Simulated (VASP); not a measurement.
## Single-point calculation, with input and output: Si

- system: Si (8 atoms in the cell)
- method: Kohn-Sham DFT of a periodic cell, LDA, VASP PAW LDA potentials, recommended, no spin polarisation (VASP 6.6.1)

The structure derives from a Materials Project entry. It belongs to a series of runs on one base structure; here: grid = ENCUT=600 dk=0.45 cell=2x2x1 ISMEAR=0 SIGMA=0.05 LREAL=Auto EDIFF=1e-06.

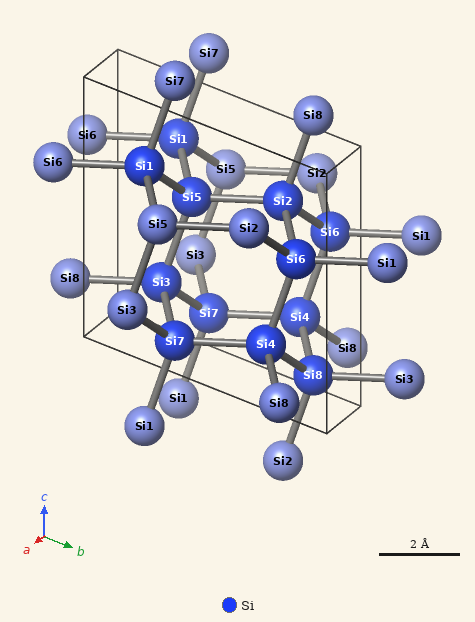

Fig. 1: The structure (ball-and-stick view of the reduced cell, seen slightly off an axis; neighbours outside the cell are drawn fainter; atoms are numbered from 1 in the order of the input). Near neighbours in the crystal (not all of them lie inside the picture): Si has 4 Si at 2.36 Å.

**Key numbers**

| quantity | value |
| --- | --- |
| outcome | converged |
| space group (tolerance 0.01 Å) | Fd-3m (227) |
| electrons treated | 32 |
| free energy | −47.6111 eV |
| Fermi energy | 5.956 eV |
| gap on the k-point mesh | 0.49 eV |
| pressure | −2.10 GPa |
| largest force (length of the vector) | 0.007 eV/Å |
| hardware | 1 thread of Intel Xeon (Sapphire Rapids), 64 GiB of memory available, shared host |
| wall time | 2.7 min |
| peak memory | 0.28 GiB |

Settings chosen away from the usual ones: grid = ENCUT=600 dk=0.45 cell=2x2x1 ISMEAR=0 SIGMA=0.05 LREAL=Auto EDIFF=1e-06. The settings depart from the standard set-up of this series, which can bear on the numbers.

**INCAR**
```
PREC     = Accurate       # precision mode
ENCUT    = 600            # plane-wave cutoff, eV
EDIFF    = 1E-6           # SCF threshold, eV
ISMEAR   = 0              # smearing method
SIGMA    = 0.05           # smearing width, eV
LREAL    = Auto         
LASPH    = T              # aspherical terms in the spheres
NELM     = 120            # most SCF steps
ALGO     = Fast           # electronic algorithm
ISIF     = 2              # what is computed and relaxed
LWAVE    = F              # write WAVECAR
LCHARG   = F              # write CHGCAR
GGA      = CA             # functional
NBANDS   = 24             # bands
```

**KPOINTS**
```
regular mesh
0
Gamma
  5 5 5
```

**POSCAR**
```
Si
1.0
    0.0000000000      5.4437023730      5.4437023730
    5.4437023730      0.0000000000      5.4437023730
    2.7218511865      2.7218511865      0.0000000000
Si
8
Direct
    0.2500000000      0.2500000000      0.5000000000
    0.2500000000      0.7500000000      0.5000000000
    0.7500000000      0.2500000000      0.5000000000
    0.7500000000      0.7500000000      0.5000000000
    0.3750000000      0.3750000000      0.7500000000
    0.3750000000      0.8750000000      0.7500000000
    0.8750000000      0.3750000000      0.7500000000
    0.8750000000      0.8750000000      0.7500000000
```

Launched with:
```bash
cat potpaw_LDA.64/Si/POTCAR > POTCAR
mpirun -np 1 vasp_std > vasp.out
```

**OSZICAR**
```
N       E                     dE             d eps       ncg     rms          rms(c)
DAV:   1     0.785659894585E+02    0.78566E+02   -0.13282E+04  1296   0.123E+03
DAV:   2    -0.422259088537E+02   -0.12079E+03   -0.11236E+03  1688   0.164E+02
DAV:   3    -0.485224373116E+02   -0.62965E+01   -0.61956E+01  1760   0.353E+01
DAV:   4    -0.486418432334E+02   -0.11941E+00   -0.11923E+00  1600   0.611E+00
DAV:   5    -0.486450118713E+02   -0.31686E-02   -0.31671E-02  1768   0.912E-01    0.994E+00
RMM:   6    -0.479336880079E+02    0.71132E+00   -0.33471E-01  1297   0.218E+00    0.597E+00
RMM:   7    -0.476047236192E+02    0.32896E+00   -0.80462E-01  1398   0.342E+00    0.385E-01
RMM:   8    -0.476088785833E+02   -0.41550E-02   -0.73588E-02  1409   0.130E+00    0.199E-01
RMM:   9    -0.476107331655E+02   -0.18546E-02   -0.24631E-02  1541   0.667E-01    0.196E-01
RMM:  10    -0.476113170962E+02   -0.58393E-03   -0.48322E-03  1607   0.341E-01    0.330E-01
RMM:  11    -0.476110922264E+02    0.22487E-03   -0.11161E-03  1445   0.174E-01    0.183E-01
RMM:  12    -0.476111077547E+02   -0.15528E-04   -0.17289E-04  1542   0.783E-02    0.168E-01
RMM:  13    -0.476111122889E+02   -0.45343E-05   -0.39460E-05  1642   0.332E-02    0.175E-01
RMM:  14    -0.476111096119E+02    0.26771E-05   -0.79365E-06  1480   0.175E-02    0.628E-02
RMM:  15    -0.476111133659E+02   -0.37540E-05   -0.32951E-06  1221   0.984E-03    0.197E-02
RMM:  16    -0.476111132898E+02    0.76135E-07   -0.73107E-07   884   0.501E-03
   1 F= -.47611113E+02 E0= -.47611113E+02  d E =-.581600E-12
```

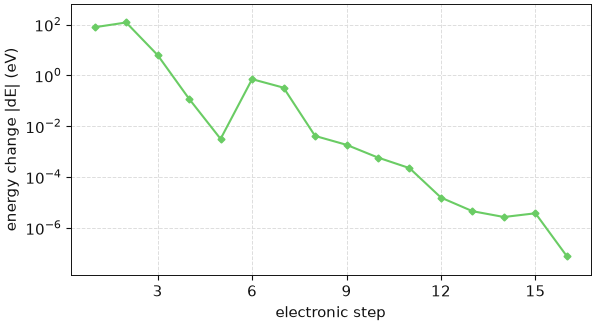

Fig. 2: Convergence of the self-consistent field: energy change |dE| against the electronic step. It takes 16 electronic steps. The density is held fixed in the first few steps, and dE rises again when its update begins.

**Parts of OUTCAR**
```
PREC = Accurate
   ENCUT = 600
   EDIFF = 1E-6
   ISMEAR = 0
   LREAL = Auto
   LASPH = T
   NELM = 120
   ISIF = 2
   GGA = CA

 Found     27 irreducible k-points:

 Following reciprocal coordinates:
            Coordinates               Weight
  0.000000  0.000000  0.000000      1.000000
  0.200000  0.000000  0.000000      4.000000
  0.400000  0.000000  0.000000      4.000000
  0.200000  0.200000  0.000000      2.000000
  0.400000  0.200000  0.000000      4.000000
 -0.400000  0.200000  0.000000      4.000000
   k-points           NKPTS =     27   k-points in BZ     NKDIM =     27   number of bands    NBANDS=     24
   number of dos      NEDOS =    301   number of ions     NIONS =      8
   total plane-waves  NPLWV = 131072
   dimension x,y,z NGX =    64 NGY =   64 NGZ =   32
   dimension x,y,z NGXF=   128 NGYF=  128 NGZF=   64
   ions per type =               8
   NGX,Y,Z   is equivalent  to a cutoff of  13.82, 13.82, 13.82 a.u.
   NGXF,Y,Z  is equivalent  to a cutoff of  27.64, 27.64, 27.64 a.u.
 SYSTEM =  unknown system
   PREC   = accura    normal or accurate (medium, high low for compatibility)
   ISTART =      0    job   : 0-new  1-cont  2-samecut
   ICHARG =      2    charge: 1-file 2-atom 10-const
   ISPIN  =      1    spin polarized calculation?
   LNONCOLLINEAR =      F non collinear calculations
   LSORBIT =      F    spin-orbit coupling
   LASPH  =      T    aspherical Exc in radial PAW
   ENCUT  =  600.0 eV  44.10 Ry    6.64 a.u.  15.38 15.38  7.69*2*pi/ulx,y,z
   NELM   =    120;   NELMIN=  2; NELMDL= -5     # of ELM steps
   EDIFF  = 0.1E-05   stopping-criterion for ELM
   LREAL  =      T    real-space projection
   EDIFFG = 0.1E-04   stopping-criterion for IOM
   NSW    =      0    number of steps for IOM
   IBRION =     -1    ionic relax: 0-MD 1-quasi-New 2-CG
   NFREE  =      0    steps in history (QN), initial steepest desc. (CG)
   ISIF   =      2    stress and relaxation
   ISYM   =      2    0-nonsym 1-usesym 2-fastsym
   POTIM  = 0.5000    time-step for ionic-motion
   TEBEG  =    0.0;   TEEND  =   0.0 temperature during run
   PSTRESS=    0.0 pullay stress
   NELECT =      32.0000    total number of electrons
   NUPDOWN=      -1.0000    fix difference up-down
   EMIN   =  10.00;   EMAX   =-10.00  energy-range for DOS
   EFERMI =   0.00;   METHOD = LEGACY
   ISMEAR =     0;   SIGMA  =   0.05  broadening in eV -4-tet -1-fermi 0-gaus
   EFERMI_NEDOS =   21; number of points for ismear=-14 and -15
   IALGO  =     68    algorithm
   IMIX   =      4    mixing-type and parameters
     AMIX     =   0.40;   BMIX     =  1.00
     AMIX_MAG =   1.60;   BMIX_MAG =  1.00
  volume/ion in A,a.u.               =      20.16       136.08
  Fermi-wavevector in a.u.,A,eV,Ry     =   0.954766  1.804247 12.402783  0.911579
  Thomas-Fermi vector in A             =   2.083543
   LORBIT       =      0    0 simple, 1 ext, 2 COOP (PROOUT), +10 PAW based schemes
   GGA     = CA    functional components
   LHFCALC =     F    Hartree Fock is set to
   AEXX    =    0.0000 exact exchange contribution
   IVDW    =     0    specifies the selected vdW correction
   LEPSILON=     F    determine dielectric tensor
   LRPA    =     F    only Hartree local field effects (RPA)
 non-spin polarized calculation
 RMM-DIIS sequential band-by-band and
 Gauss-broadening in eV      SIGMA  =   0.05
  energy-cutoff  :      600.00
  volume of cell :      161.32
 maximum number of plane-waves:      5425
 NGX is ok and might be reduce to    64
   NGX = 31   NGY = 31   NGZ = 15

 number of electron      31.9999998 magnetization

 Free energy of the ion-electron system (eV)
  ---------------------------------------------------
  ext. energy  EPLUGINS =         0.00000000
  ---------------------------------------------------
  free energy    TOTEN  =       -47.61111329 eV

  energy without entropy =      -47.61111329  energy(sigma->0) =      -47.61111329

 E-fermi :   5.9558     XC(G=0):  -9.5780     alpha+bet :-12.0014

 val. band max:        5.7000171132   @ k =   0.0000   0.0000   0.0000
 cond. band min:       6.1875952442   @ k =   0.2000   0.2000   0.0000
 fundamental gap:      0.4875781310
 Fermi energy:         5.9558361810

 k-point     1 :       0.0000    0.0000    0.0000
  band No.  band energies     occupation
      1      -6.2101      2.00000
      2      -3.8897      2.00000
      3      -3.8897      2.00000
      4      -2.0930      2.00000
      5      -2.0916      2.00000
      6      -1.2582      2.00000
      7      -1.2582      2.00000
      8       2.8645      2.00000
      9       2.8653      2.00000
     10       4.5101      2.00000
     11       4.5101      2.00000
     12       4.5111      2.00000
     13       4.5111      2.00000
     14       5.6988      2.00000
     15       5.6995      2.00000
     16       5.7000      2.00000
     17       6.3131      0.00000
     18       6.3154      0.00000
     19       7.1005      0.00000
     20       7.1005      0.00000
     21       8.2184      0.00000
     22       8.2185      0.00000
     23       8.2204      0.00000
     24       8.8262      0.00000

 k-point     2 :       0.2000    0.0000    0.0000
  band No.  band energies     occupation
      1      -6.0799      2.00000
      2      -4.3399      2.00000
      3      -3.8360      2.00000
      4      -2.7901      2.00000
      5      -1.2995      2.00000
      6      -1.1120      2.00000
      7      -0.5630      2.00000
      8       2.4272      2.00000
      9       2.9737      2.00000
     10       3.7198      2.00000
     11       4.2651      2.00000
     12       4.5425      2.00000
     13       4.5810      2.00000
     14       4.5820      2.00000
     15       5.5015      2.00000
     16       5.5025      2.00000
     17       6.4202      0.00000
     18       7.1835      0.00000
     19       7.1842      0.00000
     20       7.7343      0.00000
     21       8.1800      0.00000
     22       8.5084      0.00000
     23       8.5105      0.00000
     24       8.9433      0.00000

 k-point     3 :       0.4000    0.0000    0.0000
  band No.  band energies     occupation
      1      -5.6956      2.00000
      2      -5.0835      2.00000
      3      -3.6561      2.00000
      4      -3.3146      2.00000
      5      -0.7813      2.00000
      6      -0.7136      2.00000
      7       0.9057      2.00000
      8       2.0156      2.00000
      9       2.5620      2.00000
     10       2.6833      2.00000
     11       3.2872      2.00000
     12       3.7603      2.00000
     13       4.7913      2.00000
     14       4.7922      2.00000
     15       5.1233      2.00000
     16       5.1243      2.00000
     17       6.8347      0.00000
     18       7.4264      0.00000
     19       7.4475      0.00000
     20       7.7975      0.00000
     21       8.9897      0.00000
     22       9.0124      0.00000
     23       9.0145      0.00000
     24       9.1832      0.00000

 k-point     4 :       0.2000    0.2000    0.0000
  band No.  band energies     occupation
      1      -6.0362      2.00000
      2      -4.0028      2.00000
      3      -4.0028      2.00000
      4      -3.5144      2.00000
      5      -0.8640      2.00000
      6      -0.8640      2.00000
      7      -0.4661      2.00000
      8       3.0209      2.00000
      9       3.0218      2.00000
     10       3.5924      2.00000
     11       3.5924      2.00000
     12       4.4642      2.00000
     13       4.4642      2.00000
     14       4.7409      2.00000
     15       5.1250      2.00000
     16       5.1256      2.00000
     17       6.1876      0.00000
     18       6.9140      0.00000
     19       7.7936      0.00000
     20       7.7936      0.00000
     21       7.8241      0.00000
     22       9.0040      0.00000
     23       9.0169      0.00000
     24       9.0752      0.00000

 k-point     5 :       0.4000    0.2000    0.0000
  band No.  band energies     occupation
      1      -5.7354      2.00000
      2      -4.7288      2.00000
      3      -4.0608      2.00000
      4      -3.5035      2.00000
      5      -0.9887      2.00000
      6       0.2843      2.00000
      7       0.4121      2.00000
      8       2.2641      2.00000
      9       2.8500      2.00000
     10       3.2366      2.00000
     11       3.2802      2.00000
     12       3.6523      2.00000
     13       3.9978      2.00000
     14       4.6933      2.00000
     15       4.7970      2.00000
     16       4.8539      2.00000
     17       6.6609      0.00000
     18       7.6629      0.00000
     19       7.8506      0.00000
     20       7.8730      0.00000
     21       7.9986      0.00000
     22       9.0142      0.00000
     23       9.2661      0.00000
     24       9.3274      0.00000

 k-point     6 :      -0.4000    0.2000    0.0000
  band No.  band energies     occupation
      1      -5.4012      2.00000
      2      -5.1949      2.00000
      3      -4.3839      2.00000
      4      -2.8967      2.00000
      5      -1.1864      2.00000
      6       0.3965      2.00000
      7       1.4605      2.00000
      8       1.4854      2.00000
      9       2.0528      2.00000
     10       3.0718      2.00000
     11       3.5019      2.00000
     12       3.7160      2.00000
     13       3.9273      2.00000
     14       4.3771      2.00000
     15       4.4188      2.00000
     16       5.2005      2.00000
     17       7.0672      0.00000
     18       7.3865      0.00000
     19       7.9813      0.00000
     20       8.3140      0.00000
     21       9.0085      0.00000
     22       9.0224      0.00000
     23       9.3372      0.00000
     24       9.6903      0.00000

 [... further k-points ...]

------------------------ aborting loop because EDIFF is reached ----------------------------------------

  FORCE on cell =-STRESS in cart. coord.  units (eV):
  Direction    XX          YY          ZZ          XY          YZ          ZX
  --------------------------------------------------------------------------------------
  -------------------------------------------------------------------------------------
  Total       -2.0068655     -2.0068655     -2.3177352      0.2132915      0.0000000     -0.0000000
  in kB      -19.9317637    -19.9317637    -23.0192558      2.1183660      0.0000000     -0.0000000
  external PRESSURE =     -20.9609277 kB  Pullay stress =       0.0000000 kB

 VOLUME and BASIS-vectors are now :
 -----------------------------------------------------------------------------
  energy-cutoff  :      600.00
  volume of cell :      161.32
      direct lattice vectors                 reciprocal lattice vectors
     0.000000000  5.443702373  5.443702373    -0.091849254  0.091849254  0.091849254
     5.443702373  0.000000000  5.443702373     0.091849254 -0.091849254  0.091849254
     2.721851186  2.721851186  0.000000000     0.183698507  0.183698507 -0.183698507

 POSITION                                       TOTAL-FORCE (eV/Angst)
 -----------------------------------------------------------------------------------
      2.72185      2.72185      2.72185         0.000000      0.000000      0.006762
      5.44370      2.72185      5.44370         0.000000      0.000000      0.006762
      2.72185      5.44370      5.44370         0.000000      0.000000      0.006762
      5.44370      5.44370      8.16555         0.000000      0.000000      0.006762
      4.08278      4.08278      4.08278        -0.000000     -0.000000     -0.006762
      6.80463      4.08278      6.80463        -0.000000     -0.000000     -0.006762
      4.08278      6.80463      6.80463        -0.000000     -0.000000     -0.006762
      6.80463      6.80463      9.52648        -0.000000     -0.000000     -0.006762
 -----------------------------------------------------------------------------------
    total drift:                                0.000000      0.000000     -0.000000

  FREE ENERGIE OF THE ION-ELECTRON SYSTEM (eV)
  ---------------------------------------------------
  free  energy   TOTEN  =       -47.6111132898 eV

  energy  without entropy=      -47.6111132898  energy(sigma->0) =      -47.61111329
```

**CONTCAR**
```
Si
   1.00000000000000
     0.0000000000000000    5.4437023729999998    5.4437023729999998
     5.4437023729999998    0.0000000000000000    5.4437023729999998
     2.7218511864999999    2.7218511864999999    0.0000000000000000
  Si
     8
Direct
     0.2500000000000000    0.2500000000000000    0.5000000000000000
     0.2500000000000000    0.7500000000000000    0.5000000000000000
     0.7500000000000000    0.2500000000000000    0.5000000000000000
     0.7500000000000000    0.7500000000000000    0.5000000000000000
     0.3750000000000000    0.3750000000000000    0.7500000000000000
     0.3750000000000000    0.8750000000000000    0.7500000000000000
     0.8750000000000000    0.3750000000000000    0.7500000000000000
     0.8750000000000000    0.8750000000000000    0.7500000000000000

  0.00000000E+00  0.00000000E+00  0.00000000E+00
  0.00000000E+00  0.00000000E+00  0.00000000E+00
  0.00000000E+00  0.00000000E+00  0.00000000E+00
  0.00000000E+00  0.00000000E+00  0.00000000E+00
  0.00000000E+00  0.00000000E+00  0.00000000E+00
  0.00000000E+00  0.00000000E+00  0.00000000E+00
  0.00000000E+00  0.00000000E+00  0.00000000E+00
  0.00000000E+00  0.00000000E+00  0.00000000E+00
```
